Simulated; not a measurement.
# SnS2 (Berndtite-2T, P-3m1): from the cell to its phonons, part 2 of 2

How does SnS2 (Berndtite-2T, P-3m1) vibrate, and is this structure a minimum?

DFT PBEsol, scalar-relativistic, plane waves, PAW.

So far. Step 3 (Relaxing to small forces for the phonons): The largest force component left is 0.52 meV/Å and the pressure is 0.002 GPa, within the tolerances set. The cell now holds 23.36 Å³/atom. The relaxed cell has a = 3.651, c = 6.070 Å (conventional setting).

The database entry behind the starting cell differs from later determinations by our own check (c about 0.5 % short), so it need not match the best structure at ambient conditions.

## 4. Zone-centre response

The zone centre comes first: it holds the modes that light can see, as far as symmetry allows. No field response is asked.

Input file input.yaml:

```yaml
crystal:
  lattice:
    - [3.6509775826, 0.0, 0.0]
    - [-1.8254887913, 3.1618393352, 0.0]
    - [0.0, 0.0, 6.0699048215]
  atoms:
    - { symbol: Sn, position: [0.0, 0.0, 0.0] }
    - { symbol: S, position: [0.3333333333, 0.6666666667, 0.2428275541] }
    - { symbol: S, position: [0.6666666667, 0.3333333333, 0.7571724459] }
kpoints:
  mp_grid: { grid: [9, 9, 4] }
hamiltonian:
  xc: pbesol
scf:
  occupations: { method: fixed }
output:
  eigenvalues: true
phonons:
  method: dfpt
```

On the command line:

```sh
$ dft run input.yaml --threads 4 --pin off --max-ram 14336MiB --backend cpu --events-out ev --progress --plain --runs-dir out
```

Numbers of over 12 decimals in the logs are rounded to 6 here.

The program printed:

```text
[...]
Crystal: 3 atoms, lattice volume = 70.070 Å³
Basis set: ecut = 420 eV, 1341 PW (Γ), exchange–correlation on 50×50×90 points (8 copies of the dense FFT grid, shifted against one another)
Bands: 17, of which v1, the nominal top of the filled ones, is band 13 counted from 1 (12 counted from 0)
Symmetry: 12 space group operations
k-points: 95 of 324 (irreducible under 2 space group operations, time reversal used)
[...]
SCF iter   1: F=—  HF=-7720.840892 eV  |F-HF|=—  |Δ(HF+E_count)|=         —  Δρ=4.70e-3  dr2=2.43e-2  ethr=1.77e-3  ⟨swp⟩=5.0  Hψ=7583  notcnv=0  defer=180
[...]
SCF iter   8: F=-7720.832775 eV  HF=-7720.832775 eV  |F-HF|=4.18e-11  |Δ(HF+E_count)|=   3.43e-9  Δρ=2.54e-7  dr2=4.25e-11  ethr=1.00e-12  ⟨swp⟩=9.3  Hψ=10920  notcnv=0
SCF 1 converged in 8 iterations: F = -7720.832775 eV  dr2 = 4.25e-11
[...]
DFPT response loops at Γ: preconditioner auto → Resta (q_TF=auto, 2.313 Å⁻¹)  ε∞=6.4 (no band partly filled); β = 1.00, the filter's whole step (`scf.mixing.beta` (0.50) is not read by the response loops at its default; to damp them type it under 1.00, their step now; it binds the ground state too); Broyden in place of MSR1
SCF converged after 8 iterations
Free energy (F): -7720.832775 eV
[...]
Internal energy: -7720.832775 eV  (E = F + TS)
E sigma→0 (E₀):  -7720.832775 eV
Fermi energy:    5.919530 eV
[...]
--- Band table (eV; the first three rows and the last of 95) ---
  k-point 0: bands = [... 9 lower, 5.3947, 5.7113, 5.7113, 5.8764, 7.8807, 9.5686, 11.3486, 11.3486]
  k-point 1: bands = [... 9 lower, 5.3613, 5.3613, 5.7624, 5.7624, 8.5127, 9.5981, 11.2519, 11.2519]
  k-point 2: bands = [... 9 lower, 5.3348, 5.3348, 5.8070, 5.8070, 8.9523, 9.6205, 11.1598, 11.1598]
  k-point 94: bands = [... 9 lower, 2.7821, 3.6981, 5.1920, 5.4829, 8.7323, 11.1953, 12.1062, 12.5603]
--- Phonons (Γ-DFPT): 4 representative perturbations + reference, on 95 of 324 k-points (Σ response iterations 12) ---
  k mesh reduced under 2 symmetry operations, with k and −k counted as one. Each operation leaves every solved perturbation unchanged. A smaller set is not used because it would not reduce the number of displacements times k-points to solve
  ASR residual: 4.534e-4 → 0.000e0 eV/Å²; symmetrization residual: 9.341e-6 eV/Å²
  ASR residual per site (eV/Å²): 4.53e-4 2.04e-5 2.04e-5
  Γ frequencies (cm⁻¹): 0.00 0.00 0.00 200.07 200.07 203.87 203.87 303.88 339.23
  non-analytic LO–TO correction: not included (Born effective charges unavailable; polar crystals: no LO–TO splitting at Γ)
```

The job ended after 11 s (4 threads of Arm Neoverse V2, shared host; peak memory 0.65 GiB).

Numbers from this step:

```
sum-rule residual before enforcement                    : 4.53e-4 eV/Å²
point group                                             : -3m
highest optical mode at the zone centre (no LO-TO term) : 339.2 cm⁻¹
lowest optical zone-centre mode                         : 200.1 cm⁻¹
```

Without the LO-TO term. Patterns of degenerate modes are one choice out of their space. The modes at Γ (shares of kinetic energy by element, %):

| mode | frequency (cm⁻¹) | symmetry | Sn % | S % |
| --- | --- | --- | --- | --- |
| 1 | 0.0 | acoustic | 65 | 35 |
| 2 | 0.0 | acoustic | 65 | 35 |
| 3 | 0.0 | acoustic | 65 | 35 |
| 4 | 200.1 | Eg | 0 | 100 |
| 5 | 200.1 | Eg | 0 | 100 |
| 6 | 203.9 | Eu | 35 | 65 |
| 7 | 203.9 | Eu | 35 | 65 |
| 8 | 303.9 | A1g | 0 | 100 |
| 9 | 339.2 | A2u | 35 | 65 |

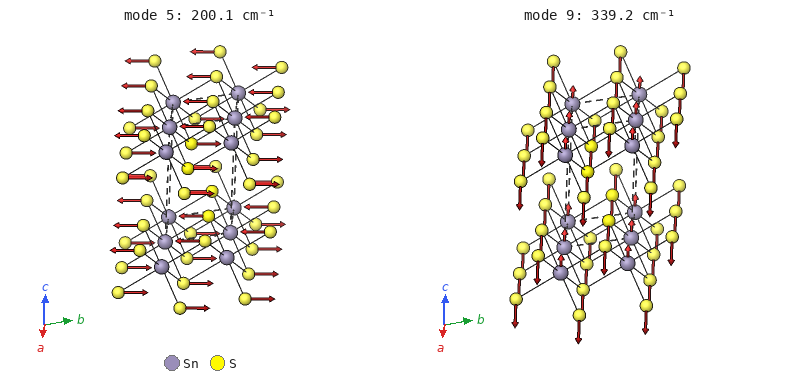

Displacement patterns of modes 5 and 9 at Γ; arrows are exaggerated. 2×1×1 cells are drawn. Some periodic images of atoms are drawn too.

Before it was imposed, the acoustic sum rule was missed by 4.5e-4 eV/Å². Small misses are needed for a sound result but don't prove that mesh and cutoff are converged. The lowest optical mode is real, 200 cm⁻¹.

## 5. Phonons on a q mesh

The mesh has a single point along some directions, so zone-edge points there are not solved. Linear response on a 3×3×1 q mesh gives force constants as far as a supercell of that size would.

Changes to input.yaml since step 4:

```diff
@@ -19 +19,9 @@
   method: dfpt
+  qmesh: [3, 3, 1]
+  temperatures: { t_max: 1000, t_step: 50 }
+  qpath:
+    path:
+      - [[0.0, 0.0, 0.0], [0.5, 0.0, 0.0], [0.33333333, 0.33333333, 0.0], [0.0, 0.0, 0.0], [0.0, 0.0, 0.5], [0.5, 0.0, 0.5], [0.33333333, 0.33333333, 0.5], [0.0, 0.0, 0.5]]
+      - [[0.5, 0.0, 0.5], [0.5, 0.0, 0.0]]
+      - [[0.33333333, 0.33333333, 0.5], [0.33333333, 0.33333333, 0.0]]
+    npoints: 10
```

The program printed:

```text
[...]
Crystal: 3 atoms, lattice volume = 70.070 Å³
Basis set: ecut = 420 eV, 1341 PW (Γ), exchange–correlation on 50×50×90 points (8 copies of the dense FFT grid, shifted against one another)
Bands: 17, of which v1, the nominal top of the filled ones, is band 13 counted from 1 (12 counted from 0)
Symmetry: 12 space group operations
k-points: 43 of 324
[...]
SCF iter   1: F=—  HF=-7720.840925 eV  |F-HF|=—  |Δ(HF+E_count)|=         —  Δρ=4.70e-3  dr2=2.43e-2  ethr=1.77e-3  ⟨swp⟩=5.0  Hψ=3433  notcnv=0  defer=80
[...]
SCF iter   9: F=-7720.832775 eV  HF=-7720.832775 eV  |F-HF|=9.09e-13  |Δ(HF+E_count)|=  6.00e-11  Δρ=4.34e-8  dr2=1.74e-12  ethr=1.00e-12  ⟨swp⟩=8.0  Hψ=4413  notcnv=0
SCF 1 converged in 9 iterations: F = -7720.832775 eV  dr2 = 1.74e-12
[...]
NSCF: frozen V_eff on 43 k-points
[...]
DFPT response loops at q = (0, 0, 0) (fractional): preconditioner auto → Resta (q_TF=auto, 2.313 Å⁻¹)  ε∞=6.4 (no band partly filled); β = 1.00, the filter's whole step (`scf.mixing.beta` (0.50) is not read by the response loops at its default; to damp them type it under 1.00, their step now; it binds the ground state too); Broyden in place of MSR1
[...]
SCF converged after 9 iterations
Free energy (F): -7720.832775 eV
[...]
Internal energy: -7720.832775 eV  (E = F + TS)
E sigma→0 (E₀):  -7720.832775 eV
Fermi energy:    5.919530 eV
[...]
--- Band table (eV; the first three rows and the last of 43) ---
  k-point 0: bands = [... 9 lower, 5.3947, 5.7113, 5.7113, 5.8764, 7.8807, 9.5686, 11.3486, 11.3486]
  k-point 1: bands = [... 9 lower, 5.3613, 5.3613, 5.7624, 5.7624, 8.5127, 9.5981, 11.2519, 11.2519]
  k-point 2: bands = [... 9 lower, 5.3348, 5.3348, 5.8070, 5.8070, 8.9523, 9.6205, 11.1598, 11.1598]
  k-point 42: bands = [... 9 lower, 2.0097, 2.4851, 5.5840, 5.5840, 8.9339, 11.3291, 11.3291, 13.0729]
--- Phonons (Γ-DFPT): 4 representative perturbations + reference (Σ response iterations 12) ---
  ASR residual: 4.730e-5 → 0.000e0 eV/Å²; symmetrization residual: 8.056e-6 eV/Å²
  ASR residual per site (eV/Å²): 1.10e-5 4.73e-5 4.73e-5
  Γ frequencies (cm⁻¹): 0.00 0.00 0.00 200.07 200.07 203.87 203.87 303.88 339.23
--- Phonons (arbitrary-q DFPT): 3 irreducible q on the 3×3×1 mesh ---
  q = [0.0000, 0.0000, 0.0000] (star 1, of the zone-centre solve; hermiticity 9.14e-7, symmetrization 5.20e-13): -0.00 -0.00 0.00 200.07 200.07 203.87 203.87 303.88 339.23
  q = [0.0000, 0.3333, 0.0000] (star 6, 6 solved perturbations on 180 of 324 k-point pairs; hermiticity 9.71e-7, symmetrization 1.89e-12): 56.69 83.41 147.41 182.76 234.09 257.67 271.26 292.69 309.11
  q = [0.3333, 0.3333, 0.0000] (star 2, 4 solved perturbations in 476 linear systems a pass and spin channel, the states on 171 of 324 k-point pairs; hermiticity 1.12e-6, symmetrization 1.10e-7): 68.43 140.79 140.79 233.31 244.11 244.11 271.19 294.38 294.38
  sum rule: each row above includes the acoustic sum rule's correction from the zone centre's row sums; it moved no ω² by more than (0.63 cm⁻¹)²
  mesh force constants: q→R imaginary residual 0.00e0; ASR residual 4.730e-5 → 0.000e0 eV/Å²; symmetrization residual 8.882e-15 eV/Å²
  interpolated dispersion: 93 rows × 9 modes
  density of states and harmonic sums: on the 21×21×10 q-mesh, interpolated from the force constants of a 3×3×1 supercell (no non-analytic term)
  largest difference from the sums on the solved wave vectors: F 4.74e-2 eV, S 6.15e-5 and C_V 1.42e-5 eV/K
  zero-point energy: 0.112673 eV/cell   skipped modes (ω ≤ 0): 100, of them read as no rigid motion or as one in doubt: 97 (1.694e-1 modes/cell left out, lowest -22.08 cm⁻¹)   left out of the sums: 1.89e-2 of the cell's modes: C_V's classical limit lies that fraction below 3 k_B per atom; for a crystal, a wire or a layer, F and S can be off by more, and a phonons.interpolated_qmesh denser along its periods is the remedy for the sampling
```

It took 45 s on 4 threads; peak memory 0.81 GiB.

This step gave:

```yaml
sum_rule_residual_before_enforcement: 4.73e-5 eV/Å²
lowest_mode_on_the_q_mesh_acoustic_modes_at_gamma_apart: 56.69 cm⁻¹
highest_frequency_at_a_solved_wavevector_no_lo_to_term_at_gamma: 339.2 cm⁻¹
```

Frequencies (cm⁻¹) solved at each irreducible wavevector; negative means imaginary. Frequencies by wavevector, by row:

| q in reciprocal lattice units | star | mode 1 | mode 2 | mode 3 | mode 4 | mode 5 | mode 6 | mode 7 | mode 8 | mode 9 |
| --- | --- | --- | --- | --- | --- | --- | --- | --- | --- | --- |
| 0 0 0 | 1 | 0 | 0 | 0 | 200.1 | 200.1 | 203.9 | 203.9 | 303.9 | 339.2 |
| 0 0.3333 0 | 6 | 56.7 | 83.4 | 147.4 | 182.8 | 234.1 | 257.7 | 271.3 | 292.7 | 309.1 |
| 0.3333 0.3333 0 | 2 | 68.4 | 140.8 | 140.8 | 233.3 | 244.1 | 244.1 | 271.2 | 294.4 | 294.4 |

Symmetry leaves 3 wavevectors to solve. The lowest mode among them, the acoustic zeros apart, lies at q = (0, 0.333, 0) and is real, 56.7 cm⁻¹.

## 6. What came out

```
space group after relaxation (within 0.01 Å)            : P-3m1
volume per atom                                         : 23.4 Å³
gap on the k-mesh                                       : 1.47 eV
highest optical mode at the zone centre (no LO-TO term) : 339 cm⁻¹
lowest optical zone-centre mode                         : 200 cm⁻¹
lowest mode on the q mesh (acoustic modes at Γ apart)   : 56.7 cm⁻¹
imaginary modes on the 3×3×1 q mesh                     : none
```

**Reading.** The structure is a minimum as far as tested: no mode is imaginary at the 3 irreducible wavevectors of the 3×3×1 mesh, and the softest away from the acoustic zeros lies at 57 cm⁻¹. Without the field, the optical modes at Γ span 200 to 339 cm⁻¹. The highest mode in this list at Γ, 339.2 cm⁻¹, has its largest share on S (65 % of the kinetic energy). The q mesh is too sparse to interpolate, so only the solved wavevectors are given. Where the field response was not run the interpolation lacks the dipole term, so the LO-TO splitting is missing from branches, density of states and sums. Spin-orbit coupling is left out, which can matter for the heavy elements here. These are harmonic frequencies at zero temperature: anharmonic shifts, linewidths and thermal expansion are left out.

Computed beside measured:

```
                    quantity  measured     PBEsol, PAW
      lattice constant a (Å)    3.6456  3.651 (+0.1 %)
      lattice constant c (Å)    5.8934  6.070 (+3.0 %)
 Raman mode, Eg, bulk (cm⁻¹)     205.5    200 (-2.6 %)
Raman mode, A1g, bulk (cm⁻¹)       315    304 (-3.5 %)
```

Measured values from pmc:6226478 (2018) and arxiv:1807.02214 (2018).

How well it matches: The lattice constant a is off by +0.1 %: good agreement. The lattice constant c is off by +3.0 %: a clear miss. The Raman mode is off by -2.6 %: good agreement. The Raman mode is off by -3.5 %: fair agreement. The grades are ours: good and fair within 0.7 and 1.5 % for the lattice constant a, 0.8 and 2 % for the lattice constant c and 3 and 7 % for the Raman mode. For lattice constants and Raman mode the calculation has a static lattice, without zero-point motion or thermal expansion (measured at up to 300 K).

[Logs are printed without paths, hosts, clocks, repeated set-up lines and the standing remarks that a program may print on its own settings, such as how far it seeks lower states.]

[Hosts, paths, dates, database ids (printed as entryN), source tags and the programs' standing remarks are cut or masked in the printed files.]
